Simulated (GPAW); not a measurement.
# Optical spectrum of Be2C, level by level

Aim: to see which settings the spectrum of Be2C depends on, and what each costs. The cell comes from an older database entry, whose edges can differ from later determinations, mostly by under a per cent.

Main program and level: GPAW 26.7.0; DFT, PBE, plane-wave PAW (GPAW data sets), scalar-relativistic, RPA, optical limit.

The database entry behind the starting cell differs from later determinations by our own check (0.1 to 0.3 % short, probably kX units), so it need not match the best structure at ambient conditions.

### 1. The starting structure

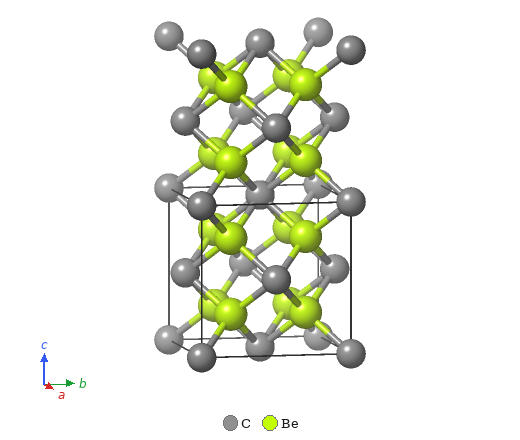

Start, viewed slightly off an axis; carbon grey, beryllium green. 1×1×2 cells are drawn. This picture shows the conventional cell, with its axes. Some periodic images of atoms are drawn too.

### 2. Ground state

First the ground state: is it a metal or has it a gap?

This step: DFT, PBE, plane-wave PAW (GPAW data sets), scalar-relativistic, ground state (GPAW 26.7.0).

File gs.py:

```python
from ase import Atoms
from ase.dft.bandgap import bandgap
from gpaw import GPAW, PW, FermiDirac

atoms = Atoms(['C', 'Be', 'Be'],
              cell=[[0.000000000000, 2.165000000000, 2.165000000000],
                    [2.165000000000, 0.000000000000, 2.165000000000],
                    [2.165000000000, 2.165000000000, 0.000000000000]],
              scaled_positions=[[0.000000000000, 0.000000000000, 0.000000000000],
                                [0.750000000000, 0.750000000000, 0.750000000000],
                                [0.250000000000, 0.250000000000, 0.250000000000]],
              pbc=[True, True, True])
atoms.calc = GPAW(mode=PW(500), xc='PBE', kpts={'size': (9, 9, 9), 'gamma': True},
                  occupations=FermiDirac(0.05), maxiter=150, txt='gs.txt')
print('energy (eV)', atoms.get_potential_energy())
print('Fermi level (eV)', atoms.calc.get_fermi_level())
print('valence electrons', atoms.calc.get_number_of_electrons())
print('gap (eV)', bandgap(atoms.calc, output=None)[0])
print('direct gap (eV)', bandgap(atoms.calc, direct=True, output=None)[0])
atoms.calc.write('gs.gpw')
```

Run with:

```bash
> OMP_NUM_THREADS=1 python gs.py
```

Numbers of over 12 decimals in the logs are rounded to 6 here.

What it wrote:

```text
__  _  _
 | _ |_)|_||  |
 |__||  | ||/\| - 26.7.0

Versions:
  Python: 3.12.14
  ASE:    3.29.0
  Numpy:  2.5.5
  Scipy:  1.18.1
  Libxc:  7.0.0

Input parameters:
  mode=PW(ecut=500.0),
  kpts=MonkhorstPack(size=(9, 9, 9), gamma=True),
  maxiter=150,
  occupations=Occupations(name='fermi-dirac', width=0.05, fixmagmom=False),
  xc=XC(name='PBE')

Diagonalizing LCAO Hamiltonian
Converting LCAO to pw mode

[...]
|          7 |        15.478 |     0.000 |
|          8 |        21.954 |     0.000 |

Gap: 1.305 eV
Transition (v -> c):
  (s=0, k=0, n=3, [0.00, 0.00, 0.00]) -> (s=0, k=30, n=4, [0.44, 0.44, 0.00])
Direct/indirect transitions are different
Direct gap: 4.109 eV
Transition at: (s=0, k=0, n=3, [0.00, 0.00, 0.00])

--- standard output ---
energy (eV) -17.243101
Fermi level (eV) 9.397582
valence electrons 8.0
gap (eV) 1.304734
direct gap (eV) 4.109404
[key lines of the parts left out:]
Converged in 8 steps
Free energy:     -17.243101
dipole moment: (-8.564413, -8.564413, -8.564413)  # |e|*Ang
```

It took 3.8 s on 1 thread of Arm Neoverse V2, shared host; peak memory 0.12 GiB.

Read-outs, printed or worked out from the files:

| Quantity | Value |
| --- | --- |
| energy | -17.24 eV |
| Fermi energy | 9.398 eV |
| gap on the k-mesh | 1.305 eV |
| direct gap on the mesh | 4.109 eV |
| electrons | 8 |

There is a gap, 1.30 eV on this mesh (points off the mesh can give less), so no carriers' term is needed.

### 3. Bands for the response

The response needs many more empty bands than the density does.

This step: DFT, PBE, plane-wave PAW (GPAW data sets), scalar-relativistic, bands at fixed density (GPAW 26.7.0).

File nscf.py:

```python
from ase.dft.bandgap import bandgap
from gpaw import GPAW, FermiDirac

calc = GPAW('gs.gpw').fixed_density(kpts={'size': (12, 12, 12), 'gamma': True}, nbands=23, convergence={'bands': 17},
                                    occupations=FermiDirac(0.001), txt='nscf.txt')
print('gap (eV)', bandgap(calc, output=None)[0])
print('direct gap (eV)', bandgap(calc, direct=True, output=None)[0])
print('top band over the Fermi level (eV)', min(calc.get_eigenvalues(kpt=k)[16] for k in range(len(calc.get_ibz_k_points()))) - calc.get_fermi_level())
calc.write('full.gpw', mode='all')
```

Run with:

```bash
> OMP_NUM_THREADS=1 python nscf.py
```

What it wrote:

```text
Diagonalizing LCAO Hamiltonian
Converting LCAO to pw mode
convergence criteria:
- Maximum integral of absolute [eigenst]ate change: 4e-08 eV^2 / valence electron
maximum number of iterations: 150

SCF iterations
|iter     |      energy | eigst |  dens |
|iter:   1||             | +2.60 |       |
|iter:   2||             | +0.97 |       |
|iter:   3||             | -1.17 |       |
|iter:   4||             | -2.67 |       |
|iter:   5||             | -4.55 |       |
|iter:   6||             | -5.99 |       |
|iter:   7||             | -7.36 |       |
|iter:   8||             | -8.08c|       |
SCF steps: 8
  __  _  _
 | _ |_)|_||  |
 |__||  | ||/\| - 26.7.0

Versions:
  Python: 3.12.14
  ASE:    3.29.0
  Numpy:  2.5.5
  Scipy:  1.18.1
  Libxc:  7.0.0

Input parameters:
  mode=PW(ecut=500.0),
  convergence={'bands': 17},
  gpts=array([16, 16, 16]),
  kpts=MonkhorstPack(size=(12, 12, 12), gamma=True),
  maxiter=150,
  nbands=23,
  occupations=Occupations(name='fermi-dirac', width=0.001, fixmagmom=False),
  parallel={},
  xc=XC(name='PBE')

--- standard output ---
gap (eV) 1.161499
direct gap (eV) 4.109404
top band over the Fermi level (eV) 26.146369
```

Elapsed: 11 s, on 1 thread; peak memory 0.15 GiB.

Read-outs, printed or worked out from the files:

| Quantity | Value |
| --- | --- |
| gap on the k-mesh | 1.161 eV |

### 4. Dielectric function, RPA

Local fields let the induced charge screen the field inside the cell, which as a rule lowers ε, most along directions where the density is uneven.

This step: DFT, PBE, plane-wave PAW (GPAW data sets), scalar-relativistic, RPA, optical limit (GPAW 26.7.0).

File df.py:

```python
from gpaw.response.df import DielectricFunction

df = DielectricFunction('full.gpw', frequencies={'type': 'nonlinear', 'domega0': 0.03, 'omega2': 8},
                        ecut=60,
                        eta=0.15,
                        nbands=17,
                        txt='df.txt')
for direction in ['x']:
    df.get_dielectric_function(xc='RPA', direction=direction, filename=f'df_{direction}.csv')
```

Run with:

```bash
> OMP_NUM_THREADS=1 python df.py
```

What it wrote:

```text
Using integrator: PointIntegrator
NonLinearFrequencyDescriptor(from 0.000 to 49.845 eV, 465 points)
Nonperiodic BCs:  [False False False]
Using integrator: PointIntegrator
NonLinearFrequencyDescriptor(from 0.000 to 49.845 eV, 465 points)
Nonperiodic BCs:  [False False False]

Calculating chi0 body with:
    Ground state adapter containing:
    Number of spins: 1
    Number of kpoints: 1728
    Number of irreducible kpoints: 72
    Number of completely occupied states: 4
    Number of partially occupied states: 4

    Linear response parametrization:
    q_c: [0.0, 0.0, 0.0]
[...]
Calculating chi0 optical extensions with:
    Ground state adapter containing:
    Number of spins: 1
    Number of kpoints: 1728
    Number of irreducible kpoints: 72
    Number of completely occupied states: 4
    Number of partially occupied states: 4

    Linear response parametrization:
    Number of frequency points: 465
    Planewave cutoff: 60.0
    Number of bands: 17
    Number of planewaves: 15
    Broadening (eta): 0.15
Integrating chi0 head and wings.

Symmetries of q_c:
    Direct symmetries (Uq -> q): 48
    Indirect symmetries (TUq -> q): 0
In total 48 allowed symmetries.

72 groups of equivalent kpoints. 95.833333% reduction.

Integral kind: spectral function wings
```

Wall time 2.7 s (1 thread); peak memory 0.17 GiB.

Numbers from this step:

* electronic dielectric constant ε∞, mean over x, y and z (by symmetry where fewer were run): 6.640
* main peak of Im epsilon, first axis: 7.310 eV

The Im ε, E ∥ x has structure finer than the step of the table below, so its rows give means over 1 eV, whole bins alone (the curve runs from 0 to 21.9 eV). Peaks (eV: height): 7.3: 23.2, 8.3: 19.1.

Values under the direct gap are tails of Lorentzian lines. Im ε, E ∥ x against photon energy; means over each step:

| photon energy (eV) | Im ε, E ∥ x |
| --- | --- |
| 1 | 0.0314 |
| 2 | 0.0734 |
| 3 | 0.155 |
| 4 | 0.674 |
| 5 | 2.58 |
| 6 | 5.33 |
| 7 | 16.4 |
| 8 | 15.9 |
| 9 | 8.09 |
| 10 | 5.67 |
| 11 | 5.13 |
| 12 | 2.77 |
| 13 | 2.14 |
| 14 | 1.76 |
| 15 | 1.22 |
| 16 | 0.883 |
| 17 | 0.692 |
| 18 | 0.649 |
| 19 | 0.384 |
| 20 | 0.370 |
| 21 | 0.289 |

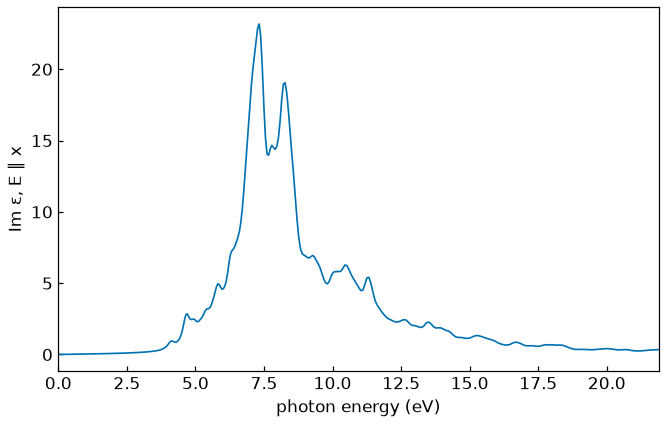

Im ε, E ∥ x against photon energy.

### 5. ALDA kernel

ALDA on top of RPA lets exchange and correlation respond too.

This step: DFT, PBE, plane-wave PAW (GPAW data sets), scalar-relativistic, linear-response TDDFT with the ALDA kernel, optical limit (GPAW 26.7.0).

df.py, as its differences from that of step 4:

```diff
@@ -8,2 +8,2 @@
 for direction in ['x']:
-    df.get_dielectric_function(xc='RPA', direction=direction, filename=f'df_{direction}.csv')
+    df.get_dielectric_function(xc='ALDA', direction=direction, filename=f'df_{direction}.csv')
```

Run with:

```bash
> OMP_NUM_THREADS=1 python df.py
```

What it wrote:

```text
Using integrator: PointIntegrator
NonLinearFrequencyDescriptor(from 0.000 to 49.845 eV, 465 points)
Nonperiodic BCs:  [False False False]
Using integrator: PointIntegrator
NonLinearFrequencyDescriptor(from 0.000 to 49.845 eV, 465 points)
Nonperiodic BCs:  [False False False]

Calculating chi0 body with:
    Ground state adapter containing:
    Number of spins: 1
    Number of kpoints: 1728
    Number of irreducible kpoints: 72
    Number of completely occupied states: 4
    Number of partially occupied states: 4

    Linear response parametrization:
    q_c: [0.0, 0.0, 0.0]
[...]
Calculating chi0 optical extensions with:
    Ground state adapter containing:
    Number of spins: 1
    Number of kpoints: 1728
    Number of irreducible kpoints: 72
    Number of completely occupied states: 4
    Number of partially occupied states: 4

    Linear response parametrization:
    Number of frequency points: 465
    Planewave cutoff: 60.0
    Number of bands: 17
    Number of planewaves: 15
    Broadening (eta): 0.15
Integrating chi0 head and wings.

Symmetries of q_c:
    Direct symmetries (Uq -> q): 48
    Indirect symmetries (TUq -> q): 0
In total 48 allowed symmetries.

72 groups of equivalent kpoints. 95.833333% reduction.

Integral kind: spectral function wings
```

Elapsed: 2.9 s, on 1 thread; peak memory 0.23 GiB.

Read-outs, printed or worked out from the files:

* electronic dielectric constant ε∞, mean over x, y and z (by symmetry where fewer were run): 6.747
* main peak of Im epsilon, first axis: 7.303 eV

The Im ε has structure finer than the step of the table below, so its rows give means over 1 eV, whole bins alone (the curve runs from 0 to 21.9 eV). Peaks (eV: height): base run 7.3: 23.2, 8.3: 19.1; ALDA kernel 7.3: 23.9, 8.2: 19.2.

The runs together. Im ε against photon energy; means over each step:

| photon energy (eV) | base run | ALDA kernel |
| --- | --- | --- |
| 1 | 0.0314 | 0.0324 |
| 2 | 0.0734 | 0.0755 |
| 3 | 0.155 | 0.160 |
| 4 | 0.674 | 0.697 |
| 5 | 2.58 | 2.66 |
| 6 | 5.33 | 5.55 |
| 7 | 16.4 | 17.2 |
| 8 | 15.9 | 16.2 |
| 9 | 8.09 | 7.94 |
| 10 | 5.67 | 5.65 |
| 11 | 5.13 | 5.05 |
| 12 | 2.77 | 2.74 |
| 13 | 2.14 | 2.12 |
| 14 | 1.76 | 1.73 |
| 15 | 1.22 | 1.20 |
| 16 | 0.883 | 0.858 |
| 17 | 0.692 | 0.681 |
| 18 | 0.649 | 0.636 |
| 19 | 0.384 | 0.375 |
| 20 | 0.370 | 0.366 |
| 21 | 0.289 | 0.284 |

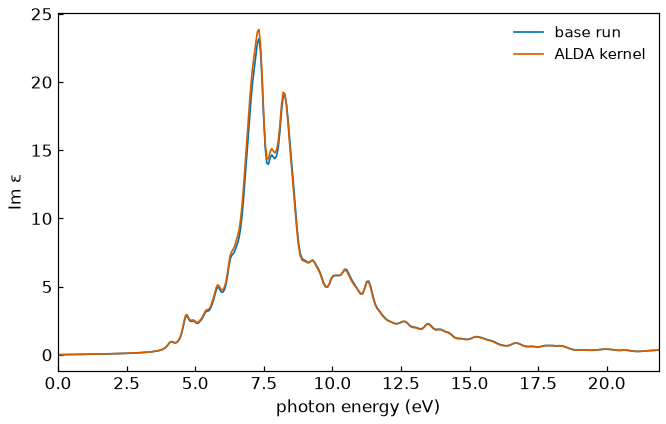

Im ε against photon energy.

ε∞ goes from 6.64 to 6.75 and the main peak hardly moves (7.310 to 7.303 eV), at about the same cost with the bands' step included (this step alone took 2.9 s, against 2.7 s).

### 6. Results

| Quantity | Value |
| --- | --- |
| electronic dielectric constant ε∞, mean over x, y and z (by symmetry where fewer were run) (RPA) | 6.64 |
| main peak of Im epsilon, first axis | 7.31 eV |

What this shows: ε∞ moves in “ALDA kernel” (+2 %). On the mesh the gap is 1.16 eV and the least direct gap 4.11 eV, so on this mesh the band edges lie at different points. In the base spectrum excitons and phonon-assisted transitions are missing; PBE gaps are as a rule too small, which pulls the onset down and ε∞ up. The sum runs over mesh points, so small or evenly spaced maxima can still be ripples of the mesh.

[Machine, clock and banner lines and Python warnings are left out of the logs.]

[Logs are printed without paths, hosts, clocks, repeated set-up lines and the standing remarks that a program may print on its own settings, such as how far it seeks lower states.]

[Hosts, paths, dates, database ids (printed as entryN), source tags and the programs' standing remarks are cut or masked in the printed files.]
